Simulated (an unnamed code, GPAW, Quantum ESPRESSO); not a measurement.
# Bands by layer and vacuum level of monolayer T-NiS2, part 7 of 7

Wanted: the bands by layer, the work function or ionisation potential, and valence spectra of monolayer T-NiS2.

unnamed code, Quantum ESPRESSO 7.5 and GPAW 26.7.0; DFT, PBEsol, plane-wave PAW, default files, scalar-relativistic (the session's first sound run).

So far, gap on the k-mesh (eV): step 3 (relaxing the atoms, PBEsol) 0.763; step 4 (bands by layer, PBEsol) 0.479; step 5 (Quantum ESPRESSO: self-consistent run) 0.483; step 9 (GPAW, plane waves, PBEsol, GPAW) 0.521.

## (10) GPAW with atomic orbitals

This step: DFT, PBEsol, PAW datasets of GPAW, numerical atomic orbitals (LCAO), scalar-relativistic (GPAW 26.7.0).

An atomic-orbital basis pays off in large cells; this run shows what it costs in accuracy.

Input file run.py:

```python
import json
import numpy as np
from ase import Atoms
from ase.parallel import paropen
from gpaw import GPAW, PW, FermiDirac, Mixer, MixerDif, setup_paths

setup_paths.insert(0, '.')
atoms = Atoms(['S', 'Ni', 'S'],
              cell=[[3.282183, 0.0, -0.0], [-1.641091, 2.842454, -0.0], [-0.0, -0.0, 17.360152]],
              scaled_positions=[[-0.0, 0.0, 0.566878], [0.666667, 0.333333, 0.5], [0.333333, 0.666667, 0.433122]],
              pbc=(True, True, True),
              magmoms=[0.0, 1.0, 0.0])
params = dict(mode='lcao',
              xc='PBEsol',
              kpts={'size': (12, 12, 1), 'gamma': True},
              occupations=FermiDirac(0.02),
              nbands=-8,
              maxiter=200,
              txt='gs.txt',
              basis='dzp',
              h=0.2,
              mixer=MixerDif(0.05, 8, 80))
atoms.calc = calc = GPAW(**params)
atoms.get_potential_energy()
ef = calc.get_fermi_level()
nk, ns = len(calc.get_ibz_k_points()), calc.get_number_of_spins()
out = dict(free=atoms.get_potential_energy(force_consistent=True), ef=ef, nel=calc.get_number_of_electrons(), cell=atoms.cell[:], frac=atoms.get_scaled_positions(wrap=False),
           eig=[[calc.get_eigenvalues(k, s) for k in range(nk)] for s in range(ns)], forces=atoms.get_forces(apply_constraint=False), moments=atoms.get_magnetic_moments())
out['v'] = calc.get_electrostatic_potential().mean(axis=(0, 1))
out['site_potential'] = calc.get_atomic_electrostatic_potentials()
dos = calc.dos(shift_fermi_level=False)
e = ef + np.arange(-30, 12, 0.05)
out['e'], out['dos'] = e - ef, dos.raw_dos(e, width=0.12)
kpts = [[0.333333, 0.333333, 0.0], [0.316667, 0.316667, 0.0], [0.3, 0.3, 0.0], [0.283333, 0.283333, 0.0], ..., [0.35, 0.3, 0.0]]  # list cut here
bands = calc.fixed_density(kpts=kpts, symmetry='off', txt='bands.txt')
out['band_e'] = [[bands.get_eigenvalues(k, s) for k in range(len(kpts))] for s in range(ns)]
bands.write('bands.gpw', mode='all')
with paropen('out.json', 'w') as f:
    json.dump(out, f, default=lambda a: a.tolist())
```

The run is started by

```sh
$ gpaw-setup -f PBEsol S > setup.log
$ gpaw-setup -f PBEsol Ni > setup.log
$ OMP_NUM_THREADS=1 mpirun -n 4 gpaw python run.py > run.log
```

Numbers of over 12 decimals in the logs are rounded to 6 here.

Output:

```text
__  _  _
 | _ |_)|_||  |
 |__||  | ||/\| - 26.7.0

units:  Angstrom and eV
cores:  4
OpenMP: True

Versions:

Paths:

Git-hashes:

OMP_NUM_THREADS: 1

Environment variables:
  GPAW_CPUPY:          False
  GPAW_DEBUG:          False
  GPAW_MPI_BACKEND:    cgpaw
  GPAW_MPI_OPTIONS:    None
  GPAW_NO_C_EXTENSION: False
  GPAW_NO_GPU_MPI:     False
  GPAW_TRACE:          False
  GPAW_USE_GPUS:       False

Input parameters:
  mode=LCAO(),
  basis={'default': 'dzp'},
  h=0.2,
  kpts=MonkhorstPack(size=(12, 12, 1), gamma=True),
  maxiter=200,
  mixer=Pulay(name='pulay', nmaxold=8, beta=0.05, weight=80, sigma=0.015, g_ss=None),
  nbands=-8,
  occupations=Occupations(name='fermi-dirac', width=0.02, fixmagmom=False),
  xc=XC(name='PBEsol')

       S
            Ni
         S

Atoms  # Å, Bohr magnetons
|   | symbol |         x |        y |        z |    initial magnetic moments |
|---|--------|-----------|----------|----------|-----------------------------|
| 0 |      S |  0.000000 | 0.000000 | 9.841088 | ( 0.0000,  0.0000,  0.0000) |
| 1 |     Ni |  1.641093 | 0.947484 | 8.680076 | ( 0.0000,  0.0000,  1.0000) |
| 2 |      S | -0.000001 | 1.894970 | 7.519064 | ( 0.0000,  0.0000,  0.0000) |

Unit cell  # Å
| periodic |         x |         y |         z |   lengths |     angles |
|----------|-----------|-----------|-----------|-----------|------------|
|      yes |  3.282183 |  0.000000 | -0.000000 |  3.282183 |  90.000000 |
|      yes | -1.641091 |  2.842454 | -0.000000 |  3.282183 |  90.000000 |
|      yes | -0.000000 | -0.000000 | 17.360152 | 17.360152 | 119.999991 |

Number of symmetries: 1
Symmetry operations  # r_c * U_cc + t_c -> r_c
|   | kind |            matrix            |
|---|------|------------------------------|
| 0 |  E   |  1, 0, 0,  0, 1, 0,  0, 0, 1 |

BZ-sampling:
  Number of BZ points: 144
  Number of IBZ points: 74

  Monkhorst-Pack size: [12, 12, 1]
  Monkhorst-Pack shift: [0.041667, 0.041667, 0.0]

K-points  # in reciprocal-cell coordinates
|     |                                coordinates |     weight |
|-----|--------------------------------------------|------------|
|   0 | ( -0.00000000,  -0.00000000,   0.00000000) | 0.00694444 |
|   1 | ( -0.00000000,   0.08333333,   0.00000000) | 0.01388889 |
|   2 | ( -0.00000000,   0.16666667,   0.00000000) | 0.01388889 |
|   3 | ( -0.00000000,   0.25000000,   0.00000000) | 0.01388889 |
|   4 | ( -0.00000000,   0.33333333,   0.00000000) | 0.01388889 |
|   5 | ( -0.00000000,   0.41666667,   0.00000000) | 0.01388889 |
|   6 | ( -0.00000000,   0.50000000,   0.00000000) | 0.00694444 |
|   7 | (  0.08333333,  -0.41666667,   0.00000000) | 0.01388889 |
|   8 | (  0.08333333,  -0.33333333,   0.00000000) | 0.01388889 |
|   9 | (  0.08333333,  -0.25000000,   0.00000000) | 0.01388889 |
| ... |                                            |            |
[...]
basis functions: 53
Spin-components: 2 (collinear spins)
Bands:           22
Projectors:      16
Spin-degeneracy: 1
Datatype:        <class 'complex'>

  Storage: CPU
  Wave functions: 2_761_088 bytes (690_272 per core)

Parallelization:
  kpt:    4
  domain: 1
  band:   1

Density:
  Valence electrons: 28.0
  Components: 2
  Grid points: [16 16 88]
  Charge: 0.0  # |e|

Potential:
  Grid points: [16 16 88]

species:
  S:
    name:    Sulfur
    Z:       16.0
    valence: 6
    core:    10
    charge:  0.0  # [|e|]
    compensation charges:
      type: gauss
      rc: 0.24  # [Å]
      lmax: 2
    cutoffs:
      filter: 1.77  # [Å]
      core: 1.66  # [Å]
    projectors
    | kind |    occ | energy [eV] | rcut [Å] |
    |------|--------|-------------|----------|
    |   3s |  2.000 |     -17.192 |    0.974 |
    |   3p |  4.000 |      -6.978 |    0.979 |
    |    s |        |      10.020 |    0.974 |
    |    p |        |      20.234 |    0.979 |
    |    d |        |       0.000 |    0.900 |

    LCAO basis set for S:
      Name: dzp
      File: S.dzp.basis.gz
      Number of radial functions: 5
      Number of spherical harmonics: 13
        l=0, rc=5.5156 Bohr: 3s-sz confined orbital
        l=1, rc=6.9375 Bohr: 3p-sz confined orbital
        l=0, rc=3.0469 Bohr: 3s-dz split-valence wave
        l=1, rc=3.9375 Bohr: 3p-dz split-valence wave
        l=2, rc=6.9375 Bohr: d-type Gaussian polarization
      Number of RI-basis functions 0

  Ni:
    name:    Nickel
    Z:       28.0
    valence: 16
    core:    12
    charge:  0.0  # [|e|]
    compensation charges:
      type: gauss
      rc: 0.36  # [Å]
      lmax: 2
    cutoffs:
      filter: 2.14  # [Å]
      core: 1.98  # [Å]
    projectors
    | kind |    occ | energy [eV] | rcut [Å] |
    |------|--------|-------------|----------|
    |   4s |  2.000 |      -5.661 |    1.164 |
    |   3p |  6.000 |     -71.261 |    1.207 |
    |   4p |  0.000 |      -1.193 |    1.207 |
    |   3d |  8.000 |      -8.901 |    1.138 |
    |    s |        |      21.550 |    1.164 |
    |    d |        |      18.310 |    1.138 |

    LCAO basis set for Ni:
      Name: dzp
      File: Ni.dzp.basis.gz
      Number of radial functions: 9
      Number of spherical harmonics: 27
        l=0, rc=8.5156 Bohr: 4s-sz confined orbital
        l=1, rc=2.9375 Bohr: 3p-sz confined orbital
[...]
l=1, rc=6.9375 Bohr: 3p-sz confined orbital
        l=0, rc=3.0469 Bohr: 3s-dz split-valence wave
        l=1, rc=3.9375 Bohr: 3p-dz split-valence wave
        l=2, rc=6.9375 Bohr: d-type Gaussian polarization
      Number of RI-basis functions 0

  Ni:
    name:    Nickel
    Z:       28.0
    valence: 16
    core:    12
    charge:  0.0  # [|e|]
    compensation charges:
      type: gauss
      rc: 0.36  # [Å]
      lmax: 2
    cutoffs:
      filter: 2.14  # [Å]
      core: 1.98  # [Å]
    projectors
    | kind |    occ | energy [eV] | rcut [Å] |
    |------|--------|-------------|----------|
    |   4s |  2.000 |      -5.661 |    1.164 |
    |   3p |  6.000 |     -71.261 |    1.207 |
    |   4p |  0.000 |      -1.193 |    1.207 |
    |   3d |  8.000 |      -8.901 |    1.138 |
    |    s |        |      21.550 |    1.164 |
    |    d |        |      18.310 |    1.138 |

    LCAO basis set for Ni:
      Name: dzp
      File: Ni.dzp.basis.gz
      Number of radial functions: 9
      Number of spherical harmonics: 27
        l=0, rc=8.5156 Bohr: 4s-sz confined orbital
        l=1, rc=2.9375 Bohr: 3p-sz confined orbital
        l=1, rc=12.4062 Bohr: 4p-sz confined orbital
        l=2, rc=4.6875 Bohr: 3d-sz confined orbital
        l=0, rc=4.9688 Bohr: 4s-dz split-valence wave
        l=1, rc=2.0781 Bohr: 3p-dz split-valence wave
        l=1, rc=7.5469 Bohr: 4p-dz split-valence wave
        l=2, rc=2.9375 Bohr: 3d-dz split-valence wave
        l=1, rc=8.5156 Bohr: p-type Gaussian polarization
      Number of RI-basis functions 0

Reference energy: -63012.987490  # eV

eigensolver:
  <gpaw.new.lcao.eigensolver.LCAOEigensolver object at 0x47bc3d97e6c0>
density mixing:
  Pulay-Mixer
  Linear mixing parameters: 0.05
  Old densities: 8
  Fourier metric: weight=80, sigma=0.015

occupation numbers:
  Fermi-Dirac:
    width: 0.0200  # eV

FastPoissonSolver using
    Stencil: 8*3+1=25 point O(h^6) finite-difference Laplacian
    FFT axes: [np.int64(0), np.int64(1), np.int64(2)]
    FST axes: []

xc functional:
  name: PBEsol with 2 nearest neighbor stencil
interpolation: tri-quintic # 5. degree polynomial

convergence criteria:
- Maximum [total energy] change in last 3 cyles: 0.0005 eV / valence electron
- Maximum integral of absolute [dens]ity change: 0.0001 electrons / valence electron
- Maximum integral of absolute [eigenst]ate change: 4e-08 eV^2 / valence electron
maximum number of iterations: 200

SCF iterations
|iter     |      energy | eigst |  dens |  magmom |
|---------|-------------|-------|-------|---------|
|iter:   1|  -17.043260 |      c|       |  +0.9833|
|iter:   2|  -16.578408 |      c| -0.97 |  +0.9354|
|iter:   3|  -16.353489 |      c| -1.05 |  +0.8211|
|iter:   4|  -16.451226 |      c| -1.19 |  +0.4241|
|iter:   5|  -16.337015 |      c| -1.35 |  +0.2906|
|iter:   6|  -16.346530 |      c| -1.63 |  +0.0777|
|iter:   7|  -16.383599 |      c| -1.96 |  +0.0185|
|iter:   8|  -16.358206 |      c| -1.73 |  -0.0217|
|iter:   9|  -16.356774 |      c| -2.02 |  -0.0230|
|iter:  10|  -16.353119c|      c| -2.04 |  -0.0138|
|iter:  11|  -16.351632c|      c| -2.23 |  -0.0063|
|iter:  12|  -16.351632c|      c| -3.19 |  -0.0060|
|iter:  13|  -16.351680c|      c| -3.18 |  -0.0007|
|iter:  14|  -16.351677c|      c| -3.65 |  -0.0004|
|iter:  15|  -16.351677c|      c| -4.11c|  -0.0003|

Converged in 15 steps
Energy contributions relative to reference atoms: (reference = -63012.987490)

Energy contributions:
  Kinetic:          20.159951
  Coulomb:         -16.860843
  Zero:             -0.046359
  External:          0.000000
  Xc:              -19.604426
  Entropy:          -0.000000
  Spinorbit:         0.000000
  ----------------------------
  Free energy:     -16.351677
  Extrapolated:    -16.351677

dipole moment: (-5.696663, -8.882162, -0.000033)  # |e|*Ang

Total magnetic moment: (0.000000, 0.000000, -0.000327)

Local magnetic moments
|        x |        y |         z |
|----------|----------|-----------|
| 0.000000 | 0.000000 | -0.000533 |  # S    0
| 0.000000 | 0.000000 |  0.000622 |  # Ni   1
| 0.000000 | 0.000000 | -0.000532 |  # S    2

Fermi level: -1.815
Eigenvalues  # (at kpt = [-0.000, -0.000, 0.000])
| band index |      eig [eV] | occ [0-1] |      eig [eV] | occ [0-1] |
|------------|---------------|-----------|---------------|-----------|
|          0 |       -66.501 |     1.000 |       -66.500 |     1.000 |
|        ... |               |           |               |           |
|          6 |        -6.752 |     1.000 |        -6.752 |     1.000 |
|          7 |        -6.752 |     1.000 |        -6.751 |     1.000 |
|          8 |        -4.713 |     1.000 |        -4.712 |     1.000 |
|          9 |        -4.712 |     1.000 |        -4.711 |     1.000 |
|         10 |        -3.439 |     1.000 |        -3.439 |     1.000 |
|         11 |        -2.982 |     1.000 |        -2.983 |     1.000 |
|         12 |        -2.088 |     1.000 |        -2.089 |     1.000 |
|         13 |        -2.087 |     1.000 |        -2.088 |     1.000 |
|         14 |        -0.070 |     0.000 |        -0.070 |     0.000 |
|         15 |        -0.070 |     0.000 |        -0.069 |     0.000 |
|         16 |         4.154 |     0.000 |         4.154 |     0.000 |
|         17 |         5.422 |     0.000 |         5.422 |     0.000 |
|         18 |         6.012 |     0.000 |         6.012 |     0.000 |
|         19 |         6.649 |     0.000 |         6.649 |     0.000 |
|         20 |         6.649 |     0.000 |         6.649 |     0.000 |
|         21 |        10.918 |     0.000 |        10.918 |     0.000 |

Gap: 0.568 eV
Transition (v -> c):
  (s=0, k=0, n=13, [-0.00, -0.00, 0.00]) -> (s=0, k=42, n=14, [0.25, 0.50, 0.00])
Direct/indirect transitions are different
Direct gap: 1.201 eV
Transition at: (s=0, k=35, n=13, [0.25, -0.08, 0.00])

Forces  # eV/Ang
|        x |        y |        z |
|----------|----------|----------|
| -0.00005 | -0.00020 |  0.46571 |  # S    0
| -0.00003 |  0.00002 |  0.00387 |  # Ni   1
|  0.00010 |  0.00017 | -0.50326 |  # S    2

```

This step gave:

| Item | Value |
| --- | --- |
| free energy | -16.35 eV |
| Fermi energy | -1.815 eV |
| site moments | -0.001, 0.001, -0.001 μB |
| gap on the k-mesh | 0.5677 eV |
| ionisation potential, upper face | 5.694 eV |
| upper vacuum level less the lowest empty level (Kohn–Sham affinity) | 5.127 eV |
| ionisation potential, lower face | 5.694 eV |

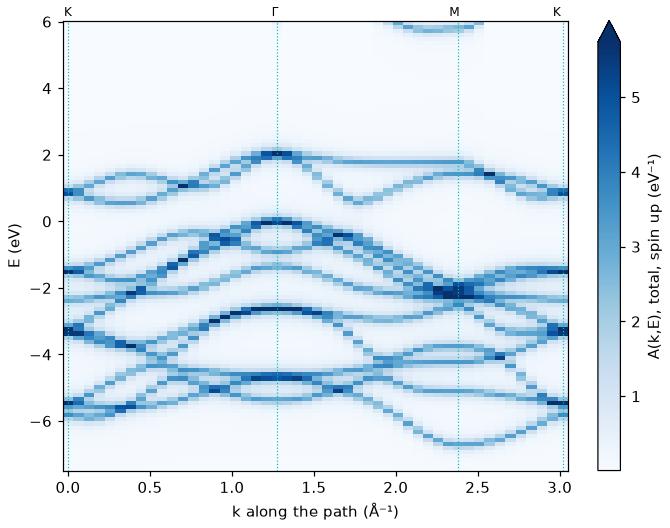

A(k,E), total, spin up over k along the path and E. Zero: valence-band maximum.

Peaks of A(k,E) at the labelled points: for each region the eleven nearest the zero at most, each over 6 % of that point's highest, and the highest may be left out; weight and spread sum the levels within three half widths or 0.3 eV, so near peaks share levels. Peaks of the spectral function, the first 40 of 66 rows:

```csv
point,weight on,E (eV),A (1/eV),weight near the peak,rms spread of levels (eV)
K,total,-5.83,7.309,2,0
K,total,-5.47,13.17,4,0
K,total,-3.29,18.01,6,0.027
K,total,-2.35,6.781,2,0
K,total,-1.49,12.86,4,0
K,total,0.87,12.65,4,0
K,top,-5.83,0.311,0.079,0
K,top,-5.47,0.755,0.231,0
K,top,-3.29,2.467,0.809,0.023
K,top,-1.49,1.567,0.49,0
K,top,0.87,2.016,0.638,0
K,middle,-5.83,2.2,0.602,0
K,middle,-5.47,3.943,1.197,0
K,middle,-3.29,5.266,1.688,0.018
K,middle,-2.35,4.171,1.266,0
K,middle,-1.49,5.809,1.807,0
K,middle,0.87,2.72,0.857,0
Γ,total,-5.37,6.643,2,0
Γ,total,-4.67,12.9,4,0
Γ,total,-2.63,12.85,4,0.001
Γ,total,-1.35,6.826,2,0
Γ,total,-0.89,6.842,2,0.001
Γ,total,-0.01,12.86,4,0
Γ,total,2.01,12.77,4,0
Γ,top,-5.37,1.16,0.363,0
Γ,top,-4.67,0.218,0.06,0
Γ,top,-1.35,1.17,0.346,0
Γ,top,-0.89,1.419,0.429,0.001
Γ,top,-0.01,0.72,0.219,0
Γ,top,2.01,1.02,0.32,0
Γ,middle,-5.37,2.389,0.707,0
Γ,middle,-4.67,6.528,2.031,0
Γ,middle,-2.63,8.384,2.624,0.001
Γ,middle,-1.35,1.37,0.382,0
Γ,middle,-0.89,1.937,0.576,0.001
Γ,middle,-0.01,1.999,0.615,0
Γ,middle,2.01,1.249,0.388,0
M,total,-6.71,6.416,2,0
M,total,-5.11,6.549,2,0
M,total,-4.23,6.755,2,0
```

From the valence-band maximum. The planar mean, electrostatic potential by z:

```csv
z (Å),"planar mean, electrostatic potential (eV)"
0,5.69
2,5.69
4,5.69
6,5.31
8,-8.81
10,-15.0
12,5.66
14,5.69
16,5.69
```

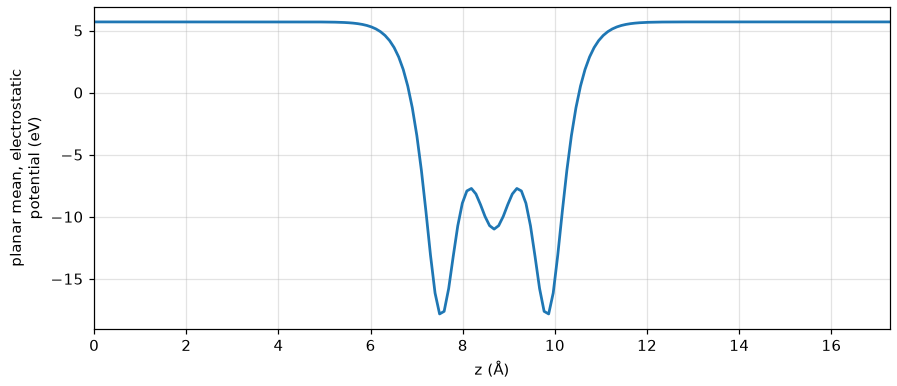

Planar mean, electrostatic potential against z.

The DOS has structure finer than the step of the table below, so its rows give means over 1 eV, whole bins alone (the curve runs from -16.4 to 7.97 eV). Peaks (eV: height): -12.3: 6.01, -5.1: 4.71, -4.3: 4.76, -3.8: 3.87, -2.1: 6.63, 0.9: 3.84, 1.5: 4.50.

Table of DOS by E, zero at the valence-band maximum; means over each step:

```csv
E (eV),DOS (states/eV/cell)
-15,0.402
-14,0.662
-13,1.20
-12,1.74
-11,0
-10,0
-9,0
-8,0
-7,0.224
-6,1.30
-5,3.12
-4,3.31
-3,2.36
-2,4.36
-1,2.67
0,0.705
1,2.85
2,1.10
3,0
4,0
5,5.9e-4
6,0.668
7,1.35
```

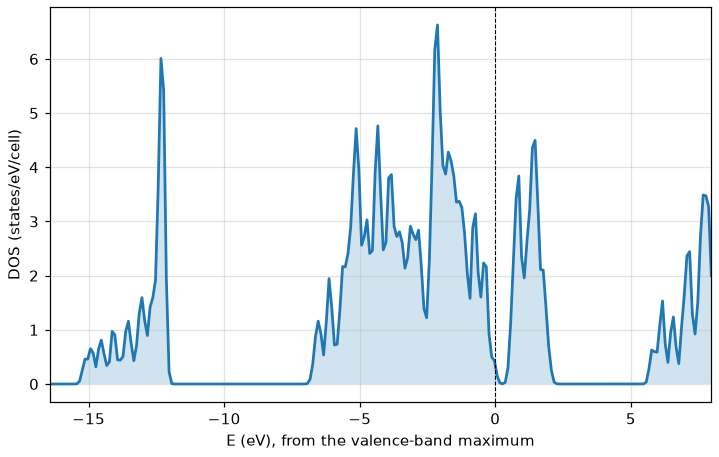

DOS, plotted against E.

Levels are drawn here with a half width of 0.1 eV, so heights of A(k,E) don't compare between steps with other widths.

## (11) One cell, several programs

Each program ran the same cell and functional with its own potentials and basis. Levels are from each run's zero of energy. The LCAO run uses a double-zeta polarised basis, which isn't converged: its levels can miss those of plane waves by tenths of an eV or more, filled ones included.

```csv
quantity,unnamed code,QE,GPAW,GPAW LCAO
"ionisation potential, upper face (eV)",5.68,5.69,5.70,5.69
level at K (eV),-1.55,-1.57,-1.54,-1.49
level at K (eV),-1.55,-1.57,-1.54,-1.49
level at K (eV),0.78,0.79,0.83,0.86
level at K (eV),0.78,0.79,0.83,0.86
level at Γ (eV),-0.91,-0.91,-0.91,-0.90
level at Γ (eV),-0.91,-0.91,-0.91,-0.90
level at Γ (eV),0.00,0.00,0.00,0.00
level at Γ (eV),0.00,0.00,0.00,0.00
level at M (eV),1.34,1.34,1.39,1.43
level at M (eV),1.34,1.34,1.39,1.43
level at M (eV),1.72,1.72,1.77,1.78
level at M (eV),1.72,1.72,1.77,1.78
```

## (12) Summary of results

```
ionisation potential          : 5.68 eV
electron affinity (Kohn–Sham) : 5.21 eV
```

**Reading.** The valence top of monolayer T-NiS2 lies 5.68 eV below the vacuum and the lowest empty level 5.21 eV. The gap on the path is indirect, from Γ to a point between K and Γ. The scalar-relativistic gap is 0.20 eV wider than in the crystal as given, the usual direction, since the bands that disperse along the stacking narrow in few sheets; relaxation of the sheet may add to it. At 21.2 eV the valence spectrum has its highest listed peaks within 10.8 eV at 0.7 eV (S 3p), 1.7 eV (S 3p) and 5.1 eV (S 3p). At 1486.7 eV the valence spectrum has its highest listed peaks within 13 eV at 2.2 eV (Ni 3d), 4.3 eV (Ni 3d) and 12.5 eV (S 3s). The shell named is the one with most of the intensity, cross sections included, not always the one with most states there. In the main run, from 1486.7 eV towards hard X-rays the S 3s share grows by 42 points, as its cross section falls more slowly with photon energy than those of the shells it gains on. The plane-wave programs agree on the ionisation potential, upper face to 0.02 eV. Over the 12 levels in this table, those of QE differ from the unnamed code's by 0.006 eV on average and 0.022 eV at most, matching each to the nearest level within 0.3 eV. Over the 12 levels in this table, those of GPAW differ from the unnamed code's by 0.027 eV on average and 0.058 eV at most, matching each to the nearest level within 0.3 eV. Over the 12 levels in this table, those of GPAW LCAO differ from the unnamed code's by 0.051 eV on average and 0.092 eV at most, matching each to the nearest level within 0.3 eV. The structure comes from a computed Materials Project entry, not from a measurement. The affinity uses the Kohn–Sham gap, which is too small, so the true affinity is lower and the true ionisation potential usually higher.

[Logs are printed without paths, hosts, clocks, repeated set-up lines and the standing remarks that a program may print on its own settings, such as how far it seeks lower states.]

[Hosts, paths, dates, database ids (printed as entryN), source tags and the programs' standing remarks are cut or masked in the printed files.]

[Maps of the electrostatic potential energy from the unnamed code leave out the sawtooth potential of an applied field or a dipole correction, so their vacuum need not be flat; work functions include it.]
